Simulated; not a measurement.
## Single-point calculation, with input and output: CuSn

- system: CuSn (P6₃/mmc, 4 atoms in the cell)
- method: DFT r2SCAN, scalar-relativistic, plane waves, PAW, no spin polarisation

The structure derives from an entry of the Crystallography Open Database. Figures and captions count atoms from 1; the log counts them from 0 in places.

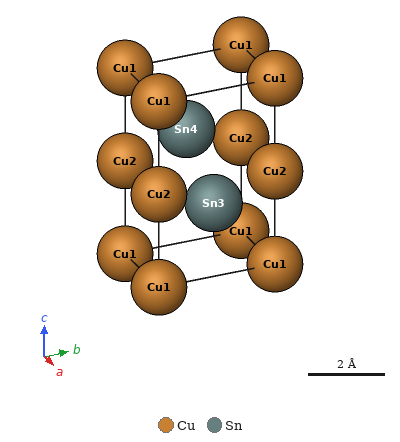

*The structure as given in the input (spheres-only view of the cell of the calculation, seen slightly off an axis; atoms are numbered from 1 in the order of the input). An atom can appear more than once, as a periodic image.*

The input
```yaml
crystal:
  lattice:
    - [4.1386547883, 0.0, 0.0]
    - [-2.0693273942, 3.5841801841, 0.0]
    - [0.0, 0.0, 5.0123261042]
  atoms:
    - { symbol: Cu, position: [0.0, 0.0, 0.0] }
    - { symbol: Cu, position: [0.0, 0.0, 0.5] }
    - { symbol: Sn, position: [0.3333333333, 0.6666666667, 0.25] }
    - { symbol: Sn, position: [0.6666666667, 0.3333333333, 0.75] }
basis:
  ecutwfc: 500
kpoints:
  mp_grid: { grid: [12, 12, 10] }
hamiltonian:
  xc: r2scan
scf:
  occupations: { method: gaussian, width: 0.15 }
output:
  forces: true
  stress: true
  eigenvalues: true
  write_density: true
  write_potential: true
  elf: true
  volumetric_format: npy
```

Run on 1 thread of Intel Xeon @ 2.50GHz (Skylake/Cascade Lake), 189 GiB of memory available, shared host.

Launched with:
```bash
dft run input.yaml --threads 1 --pin off --max-ram 2560MiB --backend cpu --events-out ev --progress --plain --runs-dir out
```

The program's output
```
Engine: dft, x86_64-unknown-linux-gnu
Pseudopotentials: kind: paw
Pseudopotential: Cu, paw, valence charge 19, recommended cutoff 500 eV (meta_gga), Cu.paw
Pseudopotential: Sn, paw, valence charge 14, recommended cutoff 500 eV (meta_gga), Sn.paw
Functional definition: r2SCAN
  parameter k0 = 0.174
  parameter k1 = 0.065
  parameter a1 = 4.9479
  exchange = r2scan_x(k0 = k0, k1 = k1, a1 = a1)
  correlation = r2scan_c
Crystal: 4 atoms, lattice volume = 74.351 Å³
Basis set: ecut = 500 eV, 1873 PW (Γ), exchange–correlation on 128×128×160 points (64 copies of the dense FFT grid, shifted against one another)
Bands: 40, of which v1, the nominal top of the filled ones, is band 33 counted from 1 (32 counted from 0)
Symmetry: 24 space group operations
Space group: P63/mmc (ITA 194), of the structure as read, at distance tolerance 4.2e-5 Å
k-points: 114 of 1440
Non-local potential: Cu, projectors of the file, l = 0: 3, l = 1: 2, l = 2: 3, l = 3: 1
Non-local potential: Sn, projectors of the file, l = 0: 2, l = 1: 2, l = 2: 2, l = 3: 2
PAW form: soft (Blöchl's): semilocal exchange-correlation on the pseudo side does not see the compensation charge
PAW frozen core: Cu, regenerated for the run's functional (the file was generated under x = pbe(κ = 0.804, μ = 0.2195149727645171), c = pbe(β = 0.06672455060314922))
PAW frozen core: Sn, regenerated for the run's functional (the file was generated under x = pbe(κ = 0.804, μ = 0.2195149727645171), c = pbe(β = 0.06672455060314922))
PAW one-centre angular grid: Cu, 590 points (default); XC on 160 Gauss nodes
PAW one-centre angular grid: Sn, 590 points (default); XC on 249 of its mesh's 2787 points in the sphere
Initial density: superposition of atomic densities (neutral atoms: chi_scale 0, normalization atom), corrected by the library's trained network
Initial wavefunctions: pseudopotential atomic-orbital guess
Functional: x = r2scan, c = r2scan; τ floored in thin density (d = 2e-4 eV/Å³)
SCF iter   1: F=—  HF=-25339.750227 eV  |F-HF|=—  |Δ(HF+E_count)|=         —  Δρ=2.68e-2  dr2=3.38e-1  dr2_τ=4.32e-3  ethr=1.77e-3  ⟨swp⟩=6.6  Hψ=17957  notcnv=0  defer=13
preconditioner: auto → LDOS  [metal: Δε(μ)=0.050 eV  Ē_g=16.260 eV  σ=0.150 eV  W_gap=0.18  n_scr=22 (ndim 8)  ℏωp=30.5 eV  f_vac=0.011  D(μ)=1.12/eV (n_scr^D=2)  β→1.0]
SCF iter   2: F=—  HF=-25340.000129 eV  |F-HF|=—  |Δ(HF+E_count)|=   2.50e-1  Δρ=5.72e-2  dr2=1.44e0  dr2_τ=6.58e-3  ethr=5.12e-4  ⟨swp⟩=2.1  Hψ=9807  notcnv=0  defer=233  recentre
SCF iter   3: F=—  HF=-25339.730924 eV  |F-HF|=—  |Δ(HF+E_count)|=   2.69e-1  Δρ=9.93e-3  dr2=5.23e-2  dr2_τ=3.10e-4  ethr=5.12e-4  ⟨swp⟩=2.0  Hψ=9762  notcnv=0  defer=222
SCF iter   4: F=—  HF=-25339.722065 eV  |F-HF|=—  |Δ(HF+E_count)|=   8.86e-3  Δρ=7.19e-4  dr2=3.83e-4  dr2_τ=6.41e-6  ethr=7.92e-5  ⟨swp⟩=1.9  Hψ=5752  notcnv=0  defer=226
SCF iter   5: F=—  HF=-25339.722113 eV  |F-HF|=—  |Δ(HF+E_count)|=   4.76e-5  Δρ=2.30e-4  dr2=2.46e-5  dr2_τ=5.07e-7  ethr=5.80e-7  ⟨swp⟩=2.0  Hψ=5800  notcnv=0  defer=226
SCF iter   6: F=—  HF=-25339.722126 eV  |F-HF|=—  |Δ(HF+E_count)|=   1.38e-5  Δρ=3.64e-5  dr2=6.26e-7  dr2_τ=5.54e-9  ethr=3.72e-8  ⟨swp⟩=2.0  Hψ=6060  notcnv=0  defer=226
SCF iter   7: F=-25339.722127 eV  HF=-25339.722127 eV  |F-HF|=1.26e-9  |Δ(HF+E_count)|=   2.66e-7  Δρ=5.01e-6  dr2=1.28e-8  dr2_τ=4.08e-10  ethr=1.52e-10  ⟨swp⟩=13.5  Hψ=34895  notcnv=0
SCF 1 converged in 7 iterations: F = -25339.722127 eV  dr2 = 1.28e-8
  greatest PAW one-centre occupation: 1.000 electrons in one spin orbital (limit 2), on the Cu atom at site 1 (counted from 0), in its partial waves of l = 0
```

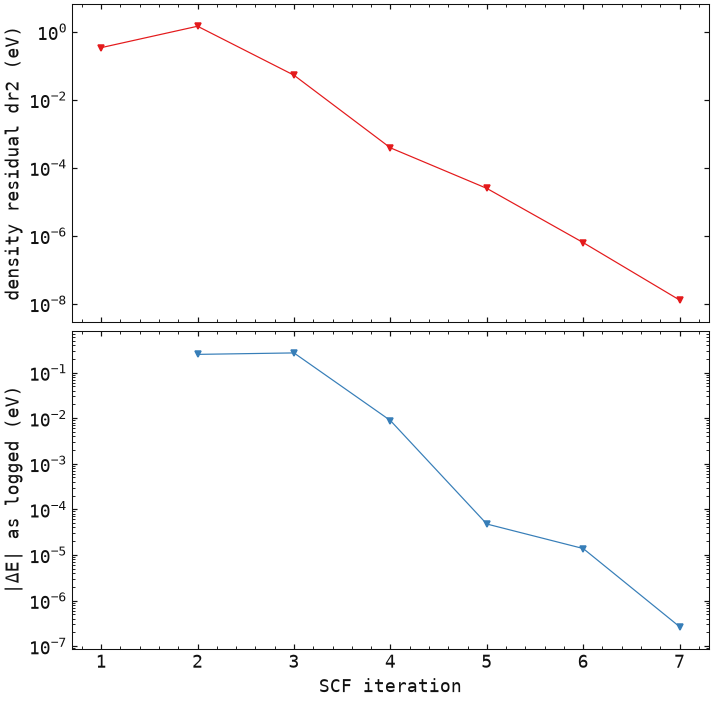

*Convergence of the self-consistent field: density residual dr2 and size of the energy change against the SCF iteration.*

The residual comes down, with one marked jump up, by a factor of about 4, at step 2.

```
SCF converged after 7 iterations
Free energy (F): -25339.722127 eV
Harris-Foulkes:  -25339.722127 eV  (|F-HF|=1.26e-9)
Internal energy: -25339.709294 eV  (E = F + TS)
E sigma→0 (E₀):  -25339.715710 eV
Entropy (-TS):   -0.012833 eV (-3.208 meV/atom)
Fermi energy:    13.308245 eV
--- Per-component energies (eV) ---
  E_band       = -1032.343051
  E_kinetic    = 973.789779
  E_local      = -11650.954241  (includes V_loc(G=0)·N_el)
  E_nonlocal   = 724.800752
  E_hartree    = 5530.805084
  E_xc         = -916.742839
  E_vxc        = -458.859380  (∫ρ·V_xc dr)
  E_paw        = -11677.521542  (= ΣΔE_a)
  E_vpaw       = -1714.240150  (= ΣTr[D̂ρ^β])
  E_aug_tail   = 0.000296  (compensation charges beyond the density's cutoff)
  E_vtau       = 31.522774  (kinetic-family band-sum trace: ∫τ·v_τ [+ j·A + Jᵃ·Aᵃ] dr)
  E_ewald      = -8324.755006
  E_core_change = 0.868424  (= ΣΔE_core)
  E_smearing   = -0.012833  (= −TS)
  E_closure    = 0.000000  (closes the sum)
  Σ components = -25339.722127   (vs F -25339.722127, Δ=0.00e0)
--- Forces (eV/Å), atoms counted from 1 ---
  atom   1  Cu     0.00000000    -0.00000000     0.00000000
  atom   2  Cu     0.00000000    -0.00000000     0.00000000
  atom   3  Sn    -0.00000000     0.00000000     0.00000000
  atom   4  Sn    -0.00000000    -0.00000000    -0.00000000
  max |Σ_I F_I| component: 2.89e-19 eV/Å
--- Stress (GPa, compression-positive) ---
       -0.159901      -0.000000       0.000000
       -0.000000      -0.159901      -0.000000
        0.000000      -0.000000       0.231982
  P = ⅓ Tr σ = -0.0293 GPa (-0.293 kbar)
--- Band table (eV; the first three rows and the last of 114) ---
  k-point 0: bands = ["-103.8242", "-103.8181", "-59.6567", "-59.6567", "-59.6501", "-59.6501", "-59.6498", "-59.5771", "-8.9264", "-8.9264", "-8.8926", "-8.8511", "-8.8511", "-8.8444", "-8.8444", "-8.8353", "-8.8059", "-8.8059", "1.6811", "7.4502", "7.9532", "8.7659", "8.7783", "8.7783", "9.3566", "9.3566", "9.8230", "9.8230", "10.3746", "10.3746", "11.9101", "14.4106", "14.4106", "15.6532", "15.6532", "17.1324", "17.6055", "19.5827", "21.0809", "21.0809"]
  k-point 1: bands = ["-103.8241", "-103.8182", "-59.6565", "-59.6565", "-59.6503", "-59.6503", "-59.6480", "-59.5789", "-8.9265", "-8.9265", "-8.8910", "-8.8502", "-8.8502", "-8.8479", "-8.8479", "-8.8364", "-8.8033", "-8.8033", "1.7459", "6.6534", "8.6856", "8.8031", "8.8034", "8.8034", "9.3745", "9.3745", "9.8022", "9.8022", "10.3304", "10.3304", "12.0143", "14.4904", "14.4904", "15.6728", "15.6728", "17.2109", "17.6230", "19.3247", "20.7570", "20.7570"]
  k-point 2: bands = ["-103.8236", "-103.8186", "-59.6561", "-59.6561", "-59.6507", "-59.6507", "-59.6429", "-59.5841", "-8.9260", "-8.9260", "-8.8863", "-8.8633", "-8.8633", "-8.8399", "-8.8395", "-8.8395", "-8.7993", "-8.7993", "1.9401", "5.6844", "8.8771", "8.8771", "8.9108", "9.3723", "9.4269", "9.4269", "9.7391", "9.7391", "10.2127", "10.2127", "12.4160", "14.7117", "14.7117", "15.7231", "15.7231", "17.4404", "17.6437", "18.7115", "20.1322", "20.1322"]
  k-point 113: bands = ["-103.8211", "-103.8211", "-59.6535", "-59.6535", "-59.6534", "-59.6534", "-59.6135", "-59.6135", "-8.8982", "-8.8982", "-8.8774", "-8.8774", "-8.8350", "-8.8350", "-8.8322", "-8.8322", "-8.8230", "-8.8230", "5.6423", "5.6423", "8.3329", "8.3329", "8.4886", "8.4886", "9.5446", "9.5446", "9.7582", "9.7582", "9.7871", "9.7871", "10.5015", "10.5015", "10.8023", "10.8023", "19.2680", "19.2680", "21.5995", "21.5995", "21.9643", "21.9643"]
```

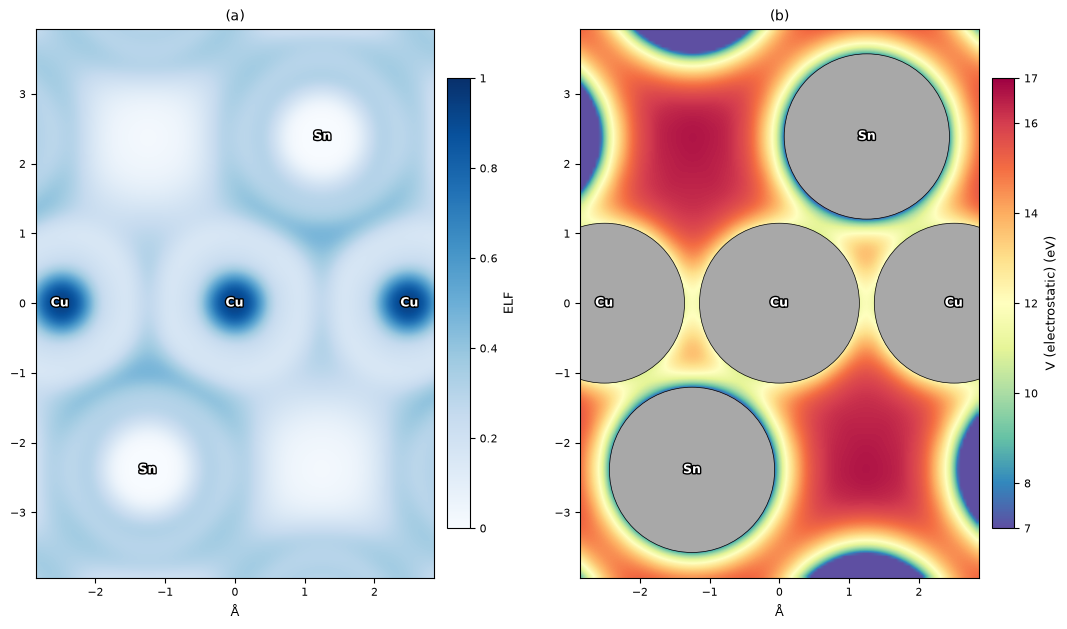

*(a) electron localisation function; (b) electrostatic potential energy of an electron on the (110) plane of the conventional cell. Grey discs, where drawn, cover atomic cores.*

Atoms in the plane: Cu and Sn. Cu–Cu (2.51 Å): the ELF is about 0.25 at the midpoint; no shared electron pair. The strong features right at Cu lie inside the PAW spheres (semicore, d or f shells) and say nothing about bonding. Outside the cores the potential energy rises away from the atoms and is highest about 2.4 Å from the nearest atoms; outside the discs it spans about 9 eV, and its zero is arbitrary. Core electrons are frozen (PAW), so the fields are smoothed inside the atomic spheres.

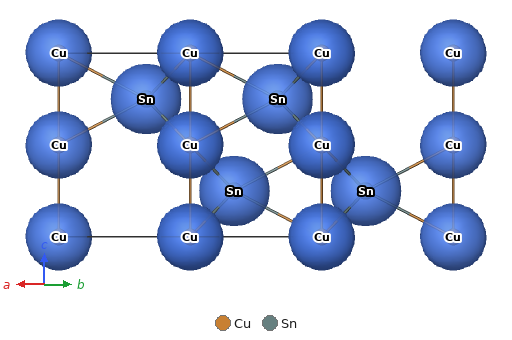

*Isosurface of the valence charge density (pseudo) at 0.6 e/Å³ (blue), seen along [110]. Sticks mark near contacts. The outline is the cell set on symmetry axes.*

At this value the density breaks into separate islands; it holds about 80 % of the electrons treated as valence (semicore included). It is pinched off along the Cu–Cu (2.51 Å) and Cu–Sn (2.70 Å) contacts. On the grid the lowest density along these lines, outside the cores, is 0.3 e/Å³ (Cu–Cu, 2.51 Å) and 0.29 e/Å³ (Cu–Sn, 2.70 Å).

Summary

| quantity | value |
| --- | --- |
| outcome | converged |
| space group (tolerance 0.01 Å) | P6₃/mmc (194) |
| electrons treated | 66 |
| free energy | −25339.7221 eV |
| Fermi energy | 13.308 eV |
| gap on the k-point mesh | none (metallic) |
| pressure | −0.03 GPa |
| largest force (length of the vector) | under 0.001 eV/Å |
| wall time | 92 s |
| peak memory | 0.76 GiB |
